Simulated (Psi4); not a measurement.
# C2H4O2 (SMILES CC(=O)O): revPBE/6-311+G(d,p)

What is the vertical electron affinity of C2H4O2 at revPBE/6-311+G**? 

The results are computed with Psi4 1.11.

**Experimental background.**

Acetic acid, CH₃COOH: gas-phase and matrix-isolation measurements

Gas-phase ¹H NMR gives both a property of the single molecule and the energetics of its pairing. In the monomer the OH proton resonates 3.76 ppm from the CH₃ protons, a difference obtained by extrapolating vapour data at 423 K to zero pressure [1]. A global fit to shifts measured between 25 and 100 °C gives, per mole of cyclic dimer formed, an enthalpy of −15.4 ± 0.5 kcal/mol and an entropy of −36.6 ± 1.5 cal/(mol K) at 1 atm; the fit is worse at lower temperature [1].

Earlier infrared, vapour-density and thermal-conductivity work, quoted in the same paper, puts the dimerisation enthalpy at about −15 kcal/mol [1], in agreement with the NMR result.

Infrared spectroscopy of acetic acid in solid xenon at 10 K shows a narrow band at 3535 cm⁻¹, assigned to the O–H stretch of isolated molecules, with DFT simulations aiding the band identification [2]. Anharmonicity places this fundamental below the harmonic frequency by roughly 200 cm⁻¹.

The vacuum-ultraviolet absorption spectrum of the gas has a band maximum near 148.5 nm, a value quoted from earlier work [2]. This is not an adiabatic excitation energy.

Gas-phase ion energetics, also quoted from earlier work, give a first ionisation energy of 10.62 ± 0.02 eV and a proton affinity of 783 ± 1 kJ/mol, the latter for protonation at the carbonyl oxygen [3].

Sources

[1] "Dimerization of Acetic Acid in the Gas Phase—NMR Experiments and Quantum-Chemical Calculations" (2020, doi:10.3390/molecules25092150)
[2] "UV-photoprocessing of acetic acid (CH3COOH)-bearing interstellar ice analogs" (2023, arXiv:2312.01845)
[3] "Proton affinities and ion enthalpies" (2017, doi:10.1177/1469066717728451)

This is context; the session makes no direct comparison.

**1. Starting point**

The species is C2H4O2 (8 atoms), typed as a singlet with charge 0. SMILES: `CC(=O)O`. Geometry: relaxed at PBE0-D4/def2-TZVP.

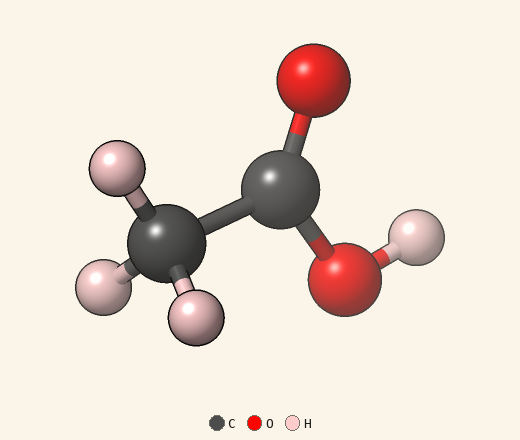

The structure, seen from a chosen angle (carbon dark grey, oxygen red, hydrogen pink).

**2. A single-point energy at revPBE/6-311+G(d,p)**

File calc.inp:

```
memory 1600 mb

molecule molecule1 {
  0 1
  C
  C 1 1.495311
  O 2 1.200013 1 125.97899
  O 2 1.346453 3 122.41665 1 179.99408
  H 1 1.091629 2 109.76219 3 121.13797
  H 1 1.091581 5 107.28544 2 -119.21769
  H 1 1.086557 6 110.18397 5 119.95974
  H 4 0.967526 2 106.44626 3 -0.0013
  symmetry c1
}

set basis 6-311+G**
set puream true
set e_convergence 1e-09
set d_convergence 1e-08
set scf_type pk
set dft_radial_points 99
set dft_spherical_points 590

energy_value, wavefunction = energy("revpbe", return_wfn=True)
oeprop(wavefunction, "WIBERG_LOWDIN_INDICES", "MAYER_INDICES", "MULLIKEN_CHARGES", title="REVPBE")
print_variables()
```

Launch:

```bash
$ psi4 calc.inp calc.out -n 1
```

calc.out:

```text
Psi4 1.11 release

   => Loading Basis Set <=

    Name: 6-311+G**
    Role: ORBITAL
    Keyword: BASIS

         ---------------------------------------------------------
                                   SCF
                              RKS Reference
                        1 Threads,   1525 MiB Core
         ---------------------------------------------------------

  ==> Geometry <==

    Molecular point group: c1
    Full point group: C1

    Geometry (in Angstrom), charge = 0, multiplicity = 1:

[... 86 lines left out ...]
    Weights Tolerance      =       1.00E-15
[... 52 lines left out ...]
   @RKS iter   3:  -229.01613132239754   -1.31877e+00   3.88816e-03 DIIS/ADIIS
[... 4 lines left out ...]
   @RKS iter   8:  -229.09400782011903   -2.51015e-05   1.14908e-05 DIIS
[... 4 lines left out ...]
  Energy and wave function converged.
[... 38 lines left out ...]
    Two-Electron Energy =                 231.7526237599304295
[... 18 lines left out ...]
 Dipole X            :          0.0000767           -0.0001474           -0.0000707
[... 106 lines left out ...]
  "SCF TOTAL ENERGY"            =>    -229.094008553654
[... 5 lines left out ...]
  Array Variable Map:
  ----------------------------------------------------------------------------
  "CURRENT DIPOLE"              =>      -0.000070694491 ... -0.362400694369 1 by 3
  "SCF DIPOLE"                  =>      -0.000070694491 ... -0.362400694369 1 by 3
  "SCF TOTAL ENERGIES"          =>    -228.579336568287 ... -229.094008553654 1 by 13

    Psi4 run time: 0:00:17.46
```

Run time: 18 s. Hardware: 1 thread of Intel Xeon 6975P-C (Granite Rapids), shared host; peak memory 0.65 GiB.

**3. The doublet anion, same level**

File c2h4o2.xyz:

```xyz
8
C2H4O2
C     -0.014500     0.930100    -0.238800
C      0.292500    -0.474400     0.172400
O      1.373300    -0.900900     0.472400
O     -0.812400    -1.243900     0.171800
H     -0.453400     0.934500    -1.238300
H     -0.751800     1.361000     0.441100
H      0.897000     1.521400    -0.227000
H     -0.530700    -2.127900     0.446200
```

File c2h4o2.py:

```python
import psi4

psi4.set_memory('1600 MB')
psi4.set_num_threads(1)
psi4.core.set_output_file('output.dat', False)

with open('c2h4o2.xyz') as f:
    atoms = ''.join(f.readlines()[2:])
geom = psi4.geometry('-1 2\n' + atoms + 'symmetry c1')

options = {'basis': '6-311+G**', 'reference': 'uks', 'puream': True, 'e_convergence': 1e-09, 'd_convergence': 1e-08, 'scf_type': 'pk', 'dft_radial_points': 99, 'dft_spherical_points': 590, 'maxiter': 200}
psi4.set_options(options)

result, w = psi4.energy("revpbe", molecule=geom, return_wfn=True)
psi4.oeprop(w, "QUADRUPOLE", "LOWDIN_CHARGES", "WIBERG_LOWDIN_INDICES")
print(f'revpbe energy: {result:.10f} Eh')
```

Launch:

```bash
$ python c2h4o2.py
```

output.dat:

```text
=> Loading Basis Set <=

    Name: 6-311+G**
    Role: ORBITAL
    Keyword: BASIS

         ---------------------------------------------------------
                                   SCF
                              UKS Reference
                        1 Threads,   1525 MiB Core
         ---------------------------------------------------------

  ==> Geometry <==

    Molecular point group: c1
    Full point group: C1

    Geometry (in Angstrom), charge = -1, multiplicity = 2:

[... 86 lines left out ...]
    Weights Tolerance      =       1.00E-15
[... 53 lines left out ...]
   @UKS iter   4:  -228.67464976842936    1.02489e-01   8.44441e-03 ADIIS/DIIS
[... 5 lines left out ...]
   @UKS iter  10:  -229.05532579247910   -6.71708e-06   1.46455e-05 DIIS
[... 5 lines left out ...]
   @UKS iter  16:  -229.05533370919628   -1.38314e-09   8.05812e-08 DIIS
[... 13 lines left out ...]
   @S^2 Expected:                7.500000000E-01
[... 52 lines left out ...]
    Nuclear Repulsion Energy =            121.6952566222743428
[... 5 lines left out ...]
    Total Energy =                       -229.0553337093493269
[... 44 lines left out ...]
 Dipole Z            :          1.1813904           -1.0977640            0.0836264
[... 63 lines left out ...]
                 1                   2                   3                   4                   5

    1     0.00000000000000     0.54239645495054     0.08102572544923     0.06804403561797     0.45328551648536
    2     0.54239645495054     0.00000000000000     1.17411865832403     0.75309297627342     0.03549853146287
    3     0.08102572544923     1.17411865832403     0.00000000000000     0.13090552515139     0.01054944933139
[... 4 lines of this table left out ...]
    8     0.00948102325991     0.04279921383361     0.01741247190677     0.52393966030970     0.00050699536739

                 6                   7                   8

    1     0.45329690786758     0.45943136815219     0.00948102325991
    2     0.03549745224943     0.03435306040457     0.04279921383361
    3     0.01054634617892     0.01020272628377     0.01741247190677
[... 4 lines of this table left out ...]
    8     0.00050724694498     0.00067420656743     0.00000000000000

  Atomic Valences:

 #  #
 Irrep: 1
      1:    4.617231612573761
      2:    5.643980844717139
      3:    2.897186797752149
      4:    3.092726654313614
      5:    1.124837605729950
      6:    1.124841342605285
      7:    1.122902868002596
      8:    1.329132168215550
```

Standard output:

```text
revpbe energy: -229.0553337093 Eh
```

Wall time 36 s (1 thread of Intel Xeon 6975P-C (Granite Rapids), shared host); peak memory 0.65 GiB.

**4. Summary of results**

Level: revPBE/6-311+G**.

```
                                         quantity          value
                     singlet C2H4O2: total energy  -229.09401 Eh
                    singlet C2H4O2: dipole moment         1.68 D
                      singlet C2H4O2: HOMO energy       -6.48 eV
                      singlet C2H4O2: LUMO energy       -0.97 eV
                    singlet C2H4O2: HOMO–LUMO gap        5.51 eV
                      doublet anion: total energy  -229.05533 Eh
doublet anion: HOMO energy (highest over α and β)        2.53 eV
 doublet anion: LUMO energy (lowest over α and β)        2.93 eV
                              doublet anion: ⟨S²⟩          0.750
vertical electron affinity (to the doublet anion)      -1.052 eV
```

**Reading.** The anion lies 1.05 eV (102 kJ/mol) above the neutral: the electron isn't bound at this level, and such a value depends on the basis. The HOMO of this anion lies above zero, so its frontier levels hang on the basis. The HOMO (doublet anion) lies at positive energy, 2.53 eV, as semi-local functionals often give for anions: either the electron is unbound or self-interaction and a compact basis push the level up; values depend on the basis.
